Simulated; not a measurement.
# Charge state 0 of V_Zr-V_O in ZrO2 (Pca2_1)

One charge state (0) of a complex in ZrO2 (Pca2_1), run in a cell of 96 host atoms with 1 Zr and 1 O taken out.

Main program and level: unnamed code; plane-wave PAW DFT, PBEsol; relaxation and single points of a defect supercell.

## 1. Starting point

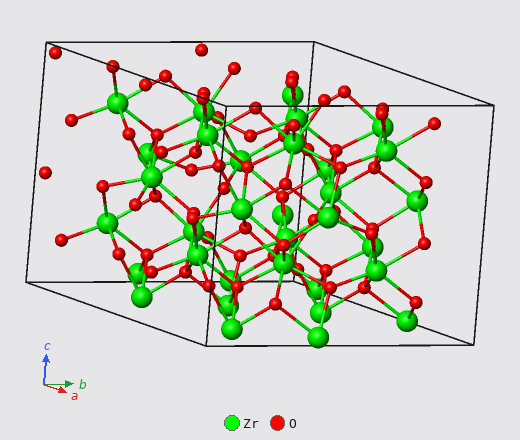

The starting structure, seen slightly off an axis (zirconium green, oxygen red). Bonds to atoms that aren't drawn are left out. Some periodic images of atoms are drawn too.

The cell holds 94 atoms: 31 Zr and 63 O. Cell: a = 10.514 Å, b = 11.386 Å, c = 10.141 Å, α = 90.0°, β = 90.0°, γ = 62.5°. It derives from ZrO2 (space group Pca2_1). Nearest the centre at fractional (0.550, 0.451, 0.589): O42 at 2.23 Å, O91 at 2.34 Å, O36 at 2.39 Å, O86 at 2.63 Å, O93 at 2.82 Å, Zr4 at 2.86 Å, O84 at 2.87 Å, Zr77 at 2.89 Å.

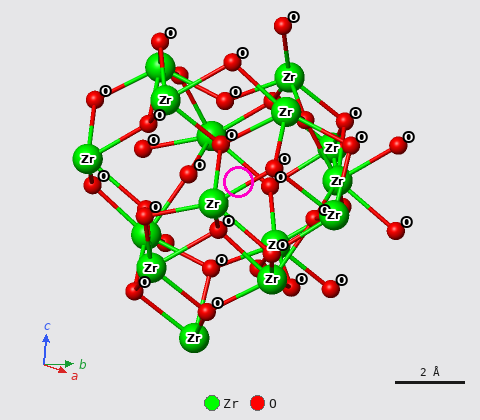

The atoms within 5 Å of the centre. A ring marks the centre wherever it is empty.

The host's dielectric constants go in as inputs: (5.41, 5.73, 5.43) for the electrons alone, (22.67, 29.02, 27.41) with the ions, from a response run on this crystal (DFPT, PBEsol) at that run's own cell.

The cell's shortest repeat is 10.1 Å.

## 2. Relaxation, PBEsol

Each atom starts 0.05 Å or so off its site in a random direction. Forces are taken at one point at (¼, ¼, ¼).

Input file q0.relax/input.yaml:

```yaml
crystal:
  lattice:
    - [5.25687232, 0.0, 0.0]
    - [5.25687232, 10.1001496, 0.0]
    - [0.0, 0.0, 5.07055471]
  atoms:
    - { symbol: Zr, position: [0.16486166, 0.86641349, 0.74732522] }
    - { symbol: Zr, position: [0.66486166, 0.36641349, 0.74732522] }
    - { symbol: Zr, position: [0.39768863, 0.13358651, 0.74732522] }
    - { symbol: Zr, position: [0.89768863, 0.63358651, 0.74732522] }
    - { symbol: Zr, position: [0.33513834, 0.63358651, 0.24732522] }
    - { symbol: Zr, position: [0.83513834, 0.13358651, 0.24732522] }
    - { symbol: Zr, position: [0.10231137, 0.36641349, 0.24732522] }
    - { symbol: Zr, position: [0.60231137, 0.86641349, 0.24732522] }
    - { symbol: O, position: [0.500915, 0.73094175, 0.50007719] }
    - { symbol: O, position: [1.000915, 0.23094175, 0.50007719] }
    - { symbol: O, position: [0.40211746, 0.96502243, 0.60859858] }
    - { symbol: O, position: [0.90211746, 0.46502243, 0.60859858] }
    - { symbol: O, position: [0.33216231, 0.53497757, 0.60859858] }
    - { symbol: O, position: [0.83216231, 0.03497757, 0.60859858] }
    - { symbol: O, position: [0.4627985, 0.26905825, 0.50007719] }
    - { symbol: O, position: [0.9627985, 0.76905825, 0.50007719] }
    - { symbol: O, position: [0.16783769, 0.96502243, 0.10859858] }
    - { symbol: O, position: [0.66783769, 0.46502243, 0.10859858] }
    - { symbol: O, position: [-0.000915, 0.76905825, 7.719e-05] }
    - { symbol: O, position: [0.499085, 0.26905825, 7.719e-05] }
    - { symbol: O, position: [0.09788254, 0.53497757, 0.10859858] }
    - { symbol: O, position: [0.59788254, 0.03497757, 0.10859858] }
    - { symbol: O, position: [0.0372015, 0.23094175, 7.719e-05] }
    - { symbol: O, position: [0.5372015, 0.73094175, 7.719e-05] }
  supercell: [2, 1, 2]
  defects: [{ vacancy: 78 }, { vacancy: 92 }]
basis:
  ecutwfc: 420
  xc_grid: 2
hamiltonian:
  xc: pbesol
  pseudopotentials: { kind: paw, paw: { folder: soft_1 }, xc_functional: pbe }
kpoints:
  mp_grid: { grid: [1, 1, 1], shift: [0.25, 0.25, 0.25] }
scf:
  occupations: { method: fixed }
  max_iter: 60
output:
  forces: true
  charged_corrections:
    epsilon: [5.41, 5.73, 5.43]
    static_epsilon: [22.67, 29.02, 27.41]
    defect_position: [0.550048, 0.450696, 0.588981]
relax:
  f_tol: 0.02
  max_steps: 80
  random_displacement: { amplitude: 0.05, seed: 7933 }
checkpoint:
  write: "../q0.relax.run"
  compress: false
  write_wavefunctions: true
  write_every: 100000
```

Launch:

```console
$ dft run input.yaml --threads 4 --pin off --max-ram 15073MiB --backend cpu --events-out ev --progress --plain --runs-dir out
```

Numbers of over 12 decimals in the logs are rounded to 6 here.

The log of the run:

```text
[... repeated set-up lines and file paths are left out, and long positions are rounded to six places ...]
Engine: dft, aarch64-unknown-linux-gnu
Pseudopotentials: kind: paw
Pseudopotential: Zr, paw, valence charge 12, recommended cutoff 420 eV (normal), soft_1/Zr.paw
Pseudopotential: O, paw, valence charge 6, recommended cutoff 420 eV (normal), soft_1/O.paw
Functional definition: PBEsol
  exchange = pbesol_x
  correlation = pbesol_c
Crystal: 94 atoms, lattice volume = 1076.888 Å³
Basis set: ecut = 420 eV, 21045 PW (Γ), exchange–correlation on 144×160×144 points (8 copies of the dense FFT grid, shifted against one another)
Bands: 469, of which v1, the nominal top of the filled ones, is band 375 counted from 1 (374 counted from 0)
Symmetry: 1 space group operations
k-points: 1
Non-local potential: Zr, projectors of the file, l = 0: 3, l = 1: 2, l = 2: 2, l = 3: 1
Non-local potential: O, projectors of the file, l = 0: 2, l = 1: 2, l = 2: 1
PAW form: soft (Blöchl's): semilocal exchange-correlation on the pseudo side does not see the compensation charge
PAW frozen core: Zr, regenerated for the run's functional, and the local potential with it (the file was generated under x = pbe(κ = 0.804, μ = 0.219515), c = pbe(β = 0.066725))
PAW frozen core: O, regenerated for the run's functional, and the local potential with it (the file was generated under x = pbe(κ = 0.804, μ = 0.219515), c = pbe(β = 0.066725))
PAW one-centre angular grid: Zr, 590 points (default); XC on 64 Gauss nodes
PAW one-centre angular grid: O, 110 points (default); XC on 64 Gauss nodes
Initial density: superposition of atomic densities (chi_scale 0.1, normalization cell, long waves kept (reshape's long-wave potential 0.35 eV rms))
Initial wavefunctions: pseudopotential atomic-orbital guess
Functional: x = pbesol(κ = 0.804, μ = 0.123457), c = pbesol(β = 0.046)
SCF iter   1: F=—  HF=-163482.804450 eV  |F-HF|=—  |Δ(HF+E_count)|=         —  Δρ=6.09e-2  dr2=4.50e1  ethr=3.10e-3  ⟨swp⟩=4.0  Hψ=1440  notcnv=0  defer=92
preconditioner: auto → Resta (q_TF=auto, 2.569 Å⁻¹)  ε∞=4.2  [insulator: Δε(μ)=0.202 eV  Ē_g=16.591 eV  n_scr=320 (ndim 8)  ℏωp=29.7 eV  f_vac=0.005  ε∞_Penn≈4.2]
SCF iter   2: F=—  HF=-163480.170537 eV  |F-HF|=—  |Δ(HF+E_count)|=    2.63e0  Δρ=4.75e-2  dr2=2.50e1  ethr=3.10e-3  ⟨swp⟩=3.0  Hψ=754  notcnv=0  defer=91
SCF iter   3: F=—  HF=-163480.046015 eV  |F-HF|=—  |Δ(HF+E_count)|=   1.25e-1  Δρ=3.80e-2  dr2=1.77e1  ethr=3.10e-3  ⟨swp⟩=4.0  Hψ=703  notcnv=0  defer=91
SCF iter   4: F=—  HF=-163477.730527 eV  |F-HF|=—  |Δ(HF+E_count)|=    2.32e0  Δρ=2.52e-2  dr2=8.66e0  ethr=2.36e-3  ⟨swp⟩=3.0  Hψ=698  notcnv=0  defer=92
SCF iter   5: F=—  HF=-163478.455950 eV  |F-HF|=—  |Δ(HF+E_count)|=   7.25e-1  Δρ=3.15e-2  dr2=1.49e1  ethr=1.16e-3  ⟨swp⟩=3.0  Hψ=726  notcnv=0  defer=92
SCF iter   6: F=—  HF=-163477.668580 eV  |F-HF|=—  |Δ(HF+E_count)|=   7.87e-1  Δρ=2.37e-2  dr2=7.83e0  ethr=1.16e-3  ⟨swp⟩=2.0  Hψ=572  notcnv=0  defer=89
SCF iter   7: F=—  HF=-163477.448954 eV  |F-HF|=—  |Δ(HF+E_count)|=   2.20e-1  Δρ=1.69e-2  dr2=3.94e0  ethr=1.04e-3  ⟨swp⟩=2.0  Hψ=387  notcnv=0  defer=89
SCF iter   8: F=—  HF=-163477.314129 eV  |F-HF|=—  |Δ(HF+E_count)|=   1.35e-1  Δρ=1.40e-2  dr2=2.70e0  ethr=5.26e-4  ⟨swp⟩=2.0  Hψ=506  notcnv=0  defer=90
SCF iter   9: F=—  HF=-163477.326178 eV  |F-HF|=—  |Δ(HF+E_count)|=   1.20e-2  Δρ=1.38e-2  dr2=3.03e0  ethr=3.60e-4  ⟨swp⟩=2.0  Hψ=386  notcnv=0  defer=90
SCF iter  10: F=—  HF=-163477.264289 eV  |F-HF|=—  |Δ(HF+E_count)|=   6.19e-2  Δρ=6.21e-3  dr2=5.06e-1  ethr=3.60e-4  ⟨swp⟩=2.0  Hψ=380  notcnv=0  defer=90
SCF iter  11: F=—  HF=-163477.307983 eV  |F-HF|=—  |Δ(HF+E_count)|=   4.37e-2  Δρ=1.43e-2  dr2=3.02e0  ethr=6.74e-5  ⟨swp⟩=2.0  Hψ=502  notcnv=0  defer=91  recentre
SCF iter  12: F=—  HF=-163477.288056 eV  |F-HF|=—  |Δ(HF+E_count)|=   1.99e-2  Δρ=1.12e-2  dr2=1.70e0  ethr=6.74e-5  ⟨swp⟩=2.0  Hψ=384  notcnv=0  defer=90
SCF iter  13: F=—  HF=-163477.304528 eV  |F-HF|=—  |Δ(HF+E_count)|=   1.65e-2  Δρ=1.43e-2  dr2=3.19e0  ethr=6.74e-5  ⟨swp⟩=2.0  Hψ=386  notcnv=0  defer=90
SCF iter  14: F=—  HF=-163477.275824 eV  |F-HF|=—  |Δ(HF+E_count)|=   2.87e-2  Δρ=5.67e-3  dr2=4.98e-1  ethr=6.74e-5  ⟨swp⟩=2.0  Hψ=385  notcnv=0  defer=90
SCF iter  15: F=—  HF=-163477.269895 eV  |F-HF|=—  |Δ(HF+E_count)|=   5.93e-3  Δρ=2.91e-3  dr2=1.15e-1  ethr=6.64e-5  ⟨swp⟩=2.0  Hψ=380  notcnv=0  defer=90
SCF iter  16: F=—  HF=-163477.269437 eV  |F-HF|=—  |Δ(HF+E_count)|=   4.58e-4  Δρ=1.76e-3  dr2=4.15e-2  ethr=1.54e-5  ⟨swp⟩=1.0  Hψ=379  notcnv=0  defer=90
SCF iter  17: F=—  HF=-163477.269005 eV  |F-HF|=—  |Δ(HF+E_count)|=   4.32e-4  Δρ=1.40e-3  dr2=2.69e-2  ethr=5.53e-6  ⟨swp⟩=2.0  Hψ=380  notcnv=0  defer=90
SCF iter  18: F=—  HF=-163477.269382 eV  |F-HF|=—  |Δ(HF+E_count)|=   3.77e-4  Δρ=1.60e-3  dr2=3.51e-2  ethr=3.59e-6  ⟨swp⟩=2.0  Hψ=380  notcnv=0  defer=90
SCF iter  19: F=—  HF=-163477.269182 eV  |F-HF|=—  |Δ(HF+E_count)|=   1.99e-4  Δρ=5.74e-4  dr2=5.13e-3  ethr=3.59e-6  ⟨swp⟩=1.0  Hψ=379  notcnv=0  defer=90
SCF iter  20: F=—  HF=-163477.270879 eV  |F-HF|=—  |Δ(HF+E_count)|=   1.70e-3  Δρ=3.52e-4  dr2=1.70e-3  ethr=6.84e-7  ⟨swp⟩=1.0  Hψ=469  notcnv=0  defer=90
SCF iter  21: F=—  HF=-163477.270907 eV  |F-HF|=—  |Δ(HF+E_count)|=   2.81e-5  Δρ=2.67e-4  dr2=1.11e-3  ethr=2.26e-7  ⟨swp⟩=1.0  Hψ=379  notcnv=0  defer=90
SCF iter  22: F=—  HF=-163477.270922 eV  |F-HF|=—  |Δ(HF+E_count)|=   1.56e-5  Δρ=1.11e-4  dr2=1.69e-4  ethr=1.48e-7  ⟨swp⟩=1.0  Hψ=379  notcnv=0  defer=90
SCF iter  23: F=—  HF=-163477.270920 eV  |F-HF|=—  |Δ(HF+E_count)|=   2.14e-6  Δρ=7.15e-5  dr2=7.48e-5  ethr=2.26e-8  ⟨swp⟩=1.0  Hψ=379  notcnv=0  defer=90
SCF iter  24: F=-163477.270919 eV  HF=-163477.270922 eV  |F-HF|=2.62e-6  |Δ(HF+E_count)|=   1.89e-6  Δρ=2.19e-5  dr2=6.05e-6  ethr=1.33e-9  ⟨swp⟩=3.0  Hψ=1244  notcnv=0
SCF 1 converged in 24 iterations: F = -163477.270919 eV  dr2 = 6.05e-6
  greatest PAW one-centre occupation: 0.996 electrons in one spin orbital (limit 2), on the Zr atom at site 30 (counted from 0), in its partial waves of l = 0
relax step   1: F+E_penalty+E_count = -163477.27091938 eV  Δ(F+E_penalty+E_count) = +0.000e0 eV  max|allowed force component| = 3.098e0 eV/Å  Δτ_max = 0.0000 Å  (24 SCF iters, dr2 threshold 1.00e-5 eV, accepted)
[... the SCF cycles and remarks between the steps are left out from here to the last step ...]
relax step   2: F+E_penalty+E_count = -163480.82923192 eV  Δ(F+E_penalty+E_count) = -3.558e0 eV  max|allowed force component| = 1.140e0 eV/Å  Δτ_max = 0.1948 Å  (17 SCF iters, dr2 threshold 1.00e-4 eV, accepted)
relax step   3: F+E_penalty+E_count = -163481.60454779 eV  Δ(F+E_penalty+E_count) = -7.753e-1 eV  max|allowed force component| = 4.119e-1 eV/Å  Δτ_max = 0.2000 Å  (15 SCF iters, dr2 threshold 8.12e-5 eV, accepted)
relax step   4: F+E_penalty+E_count = -163481.72515198 eV  Δ(F+E_penalty+E_count) = -1.206e-1 eV  max|allowed force component| = 2.071e-1 eV/Å  Δτ_max = 0.2000 Å  (15 SCF iters, dr2 threshold 2.21e-5 eV, accepted)
relax step   5: F+E_penalty+E_count = -163481.76501255 eV  Δ(F+E_penalty+E_count) = -3.986e-2 eV  max|allowed force component| = 1.870e-1 eV/Å  Δτ_max = 0.2000 Å  (16 SCF iters, dr2 threshold 5.60e-6 eV, accepted)
relax step   6: F+E_penalty+E_count = -163481.78580393 eV  Δ(F+E_penalty+E_count) = -2.079e-2 eV  max|allowed force component| = 1.380e-1 eV/Å  Δτ_max = 0.0927 Å  (15 SCF iters, dr2 threshold 8.84e-6 eV, accepted)
relax step   7: F+E_penalty+E_count = -163481.79892422 eV  Δ(F+E_penalty+E_count) = -1.312e-2 eV  max|allowed force component| = 1.005e-1 eV/Å  Δτ_max = 0.0412 Å  (14 SCF iters, dr2 threshold 1.04e-5 eV, accepted)
relax step   8: F+E_penalty+E_count = -163481.81244126 eV  Δ(F+E_penalty+E_count) = -1.352e-2 eV  max|allowed force component| = 1.180e-1 eV/Å  Δτ_max = 0.0543 Å  (14 SCF iters, dr2 threshold 5.35e-6 eV, accepted)
relax step   9: F+E_penalty+E_count = -163482.00821595 eV  Δ(F+E_penalty+E_count) = -1.958e-1 eV  max|allowed force component| = 1.127e0 eV/Å  Δτ_max = 0.1952 Å  (11 SCF iters, dr2 threshold 7.38e-6 eV, accepted)
relax step  10: F+E_penalty+E_count = -163482.39443224 eV  Δ(F+E_penalty+E_count) = -3.862e-1 eV  max|allowed force component| = 1.723e0 eV/Å  Δτ_max = 0.1972 Å  (6 SCF iters, dr2 threshold 1.00e-4 eV, accepted)
relax step  11: F+E_penalty+E_count = -163482.53800680 eV  Δ(F+E_penalty+E_count) = -1.436e-1 eV  max|allowed force component| = 1.929e0 eV/Å  Δτ_max = 0.1429 Å  (6 SCF iters, dr2 threshold 1.00e-4 eV, accepted)
relax step  12: F+E_penalty+E_count = -163482.69181039 eV  Δ(F+E_penalty+E_count) = -1.538e-1 eV  max|allowed force component| = 3.970e-1 eV/Å  Δτ_max = 0.0790 Å  (5 SCF iters, dr2 threshold 1.00e-4 eV, accepted)
relax step  13: F+E_penalty+E_count = -163482.73047671 eV  Δ(F+E_penalty+E_count) = -3.867e-2 eV  max|allowed force component| = 1.222e-1 eV/Å  Δτ_max = 0.0263 Å  (6 SCF iters, dr2 threshold 9.85e-6 eV, accepted)
relax step  14: F+E_penalty+E_count = -163482.73515466 eV  Δ(F+E_penalty+E_count) = -4.678e-3 eV  max|allowed force component| = 3.490e-2 eV/Å  Δτ_max = 0.0078 Å  (6 SCF iters, dr2 threshold 9.33e-7 eV, accepted)
relax step  15: F+E_penalty+E_count = -163482.71707465 eV  Δ(F+E_penalty+E_count) = +1.808e-2 eV  max|allowed force component| = 1.860e-1 eV/Å  Δτ_max = 0.1270 Å  (9 SCF iters, rejected (line search))
relax step  16: F+E_penalty+E_count = -163482.73783414 eV  Δ(F+E_penalty+E_count) = -2.679e-3 eV  max|allowed force component| = 2.710e-2 eV/Å  Δτ_max = 0.0329 Å  (9 SCF iters, accepted)
SCF iter   1: F=—  HF=-163482.736884 eV  |F-HF|=—  |Δ(HF+E_count)|=         —  Δρ=4.77e-4  dr2=1.43e-3  ethr=2.04e-6  ⟨swp⟩=5.0  Hψ=892  notcnv=0  defer=92
SCF iter   2: F=—  HF=-163482.736693 eV  |F-HF|=—  |Δ(HF+E_count)|=   1.91e-4  Δρ=2.55e-4  dr2=4.07e-4  ethr=1.91e-7  ⟨swp⟩=2.0  Hψ=689  notcnv=0  defer=92
SCF iter   3: F=—  HF=-163482.736671 eV  |F-HF|=—  |Δ(HF+E_count)|=   2.21e-5  Δρ=1.26e-4  dr2=1.35e-4  ethr=5.42e-8  ⟨swp⟩=2.0  Hψ=720  notcnv=0  defer=88
SCF iter   4: F=—  HF=-163482.736640 eV  |F-HF|=—  |Δ(HF+E_count)|=   3.07e-5  Δρ=2.14e-5  dr2=3.35e-6  ethr=1.80e-8  ⟨swp⟩=2.0  Hψ=630  notcnv=0  defer=88
SCF iter   5: F=—  HF=-163482.738598 eV  |F-HF|=—  |Δ(HF+E_count)|=   1.96e-3  Δρ=6.93e-6  dr2=4.24e-7  ethr=4.47e-10  ⟨swp⟩=2.0  Hψ=720  notcnv=0  defer=88
SCF iter   6: F=—  HF=-163482.738598 eV  |F-HF|=—  |Δ(HF+E_count)|=   7.52e-8  Δρ=4.16e-6  dr2=1.56e-7  ethr=1.33e-11  ⟨swp⟩=5.0  Hψ=1658  notcnv=0
SCF iter   7: F=-163482.738598 eV  HF=-163482.738598 eV  |F-HF|=6.46e-9  |Δ(HF+E_count)|=   3.84e-9  Δρ=9.18e-7  dr2=9.41e-9  ethr=1.33e-11  ⟨swp⟩=4.0  Hψ=1289  notcnv=0
SCF 17 converged in 7 iterations: F = -163482.738598 eV  dr2 = 9.41e-9
relax step  17: F+E_penalty+E_count = -163482.73859813 eV  Δ(F+E_penalty+E_count) = -7.640e-4 eV  max|allowed force component| = 1.626e-2 eV/Å  Δτ_max = 0.0078 Å  (7 SCF iters, accepted)
NSCF: frozen V_eff on 1 k-points
the band table was solved once a step of the walk had ended and its energy, with any forces and stress, was formed, with the checks that follow a solve (1937 applications of the Hamiltonian). They found nothing against the state; [...]
SCF converged after 7 iterations
Free energy (F): -163482.738598 eV
Harris-Foulkes:  -163482.738598 eV  (|F-HF|=6.46e-9)
Internal energy: -163482.738598 eV  (E = F + TS)
E sigma→0 (E₀):  -163482.738598 eV
Fermi energy:    10.701762 eV
--- Per-component energies (eV) ---
  E_band       = -2681.180708
  E_kinetic    = 20472.350015
  E_local      = -39168.993634  (includes V_loc(G=0)·N_el)
  E_nonlocal   = 5597.589547
  E_hartree    = 13761.409669
  E_xc         = -9275.548022
  E_vxc        = -11445.709864  (∫ρ·V_xc dr)
  E_paw        = -100072.283777  (= ΣΔE_a)
  E_vpaw       = -5659.282026  (= ΣTr[D̂ρ^β])
  E_aug_tail   = 0.048049  (compensation charges beyond the density's cutoff)
  E_ewald      = -54804.670935
  E_core_change = 7.360489  (= ΣΔE_core)
  E_smearing   = -0.000000  (= −TS)
  E_closure    = -0.000000  (closes the sum)
  Σ components = -163482.738598   (vs F -163482.738598, Δ=0.00e0)
--- Forces (eV/Å), atoms counted from 1 ---
  atom   1  Zr     0.00298714    -0.00313259     0.00148506
  atom   2  Zr     0.00709246     0.00646911    -0.01297564
  [... 1 atom left out ...]
  atom   4  Zr    -0.00002739     0.00482418     0.00786674
  [... 7 atoms left out ...]
  atom  12  O     -0.00908486    -0.01052971     0.00022947
  [... 23 atoms left out ...]
  atom  36  O      0.00433912     0.01098786    -0.00384106
  [... 5 atoms left out ...]
  atom  42  O      0.00059008     0.00667881     0.00001835
  [... 34 atoms left out ...]
  atom  77  Zr    -0.00322528     0.00709834     0.00258310
  [... 6 atoms left out ...]
  atom  84  O      0.00289581    -0.00232424    -0.00188575
  [... 1 atom left out ...]
  atom  86  O      0.00404915     0.00213397    -0.00228259
  [... 2 atoms left out ...]
  atom  89  O     -0.00102906    -0.00961782    -0.00466307
  [... 1 atom left out ...]
  atom  91  O     -0.00172243    -0.00069385     0.00084517
  [... 1 atom left out ...]
  atom  93  O      0.00025983    -0.00174758     0.00326845
  [... 1 atom left out ...]
  max |Σ_I F_I| component: 3.96e-5 eV/Å
--- Band table (eV) ---
  k-point 0: bands = ["-36.9668", "-36.8678", "-36.8535", "-36.8413", [... 461 left out ...] "17.5291", "17.5749", "17.6181", "17.6636"]
--- Relaxed structure (17 steps of the walk, 16 accepted, 0 SCFs on fresh bases) ---
  F+E_penalty+E_count = -163482.73859813 eV   max|allowed force component| = 1.626e-2 eV/Å
  atoms:
    - { symbol: Zr, position: [0.076005, 0.874869, 0.380383] }
    - { symbol: Zr, position: [0.339040, 0.367105, 0.380315] }
    [... 1 atom left out ...]
    - { symbol: Zr, position: [0.438282, 0.638632, 0.359263] }
    [... 7 atoms left out ...]
    - { symbol: O, position: [0.440252, 0.473874, 0.286042] }
    [... 23 atoms left out ...]
    - { symbol: O, position: [0.427907, 0.469248, 0.913421] }
    [... 5 atoms left out ...]
    - { symbol: O, position: [0.337987, 0.477639, 0.536344] }
    [... 34 atoms left out ...]
    - { symbol: Zr, position: [0.684443, 0.634528, 0.638973] }
    [... 6 atoms left out ...]
    - { symbol: O, position: [0.647656, 0.529875, 0.797830] }
    [... 1 atom left out ...]
    - { symbol: O, position: [0.744388, 0.264127, 0.750499] }
    [... 2 atoms left out ...]
    - { symbol: O, position: [0.823716, 0.463525, 0.554392] }
    [... 1 atom left out ...]
    - { symbol: O, position: [0.763619, 0.256614, 0.486948] }
    [... 1 atom left out ...]
    - { symbol: O, position: [0.511487, 0.209181, 0.486040] }
    [... 1 atom left out ...]
```

The job ended after 8.8 min (4 threads of Arm Neoverse V2, shared host; peak memory 3 GiB).

(Continued in part 2 of 2.)

[Logs are printed without paths, hosts, clocks, repeated set-up lines and the standing remarks that a program may print on its own settings, such as how far it seeks lower states.]

[Hosts, paths, dates, database ids (printed as entryN), source tags and the programs' standing remarks are cut or masked in the printed files.]

[A defect's name tells the site on which it was built; relaxed atoms can leave that site.]

[For some hosts the program warned that the k-mesh of the response run may be too coarse for force constants and the static dielectric constant; such warnings are not shown here.]
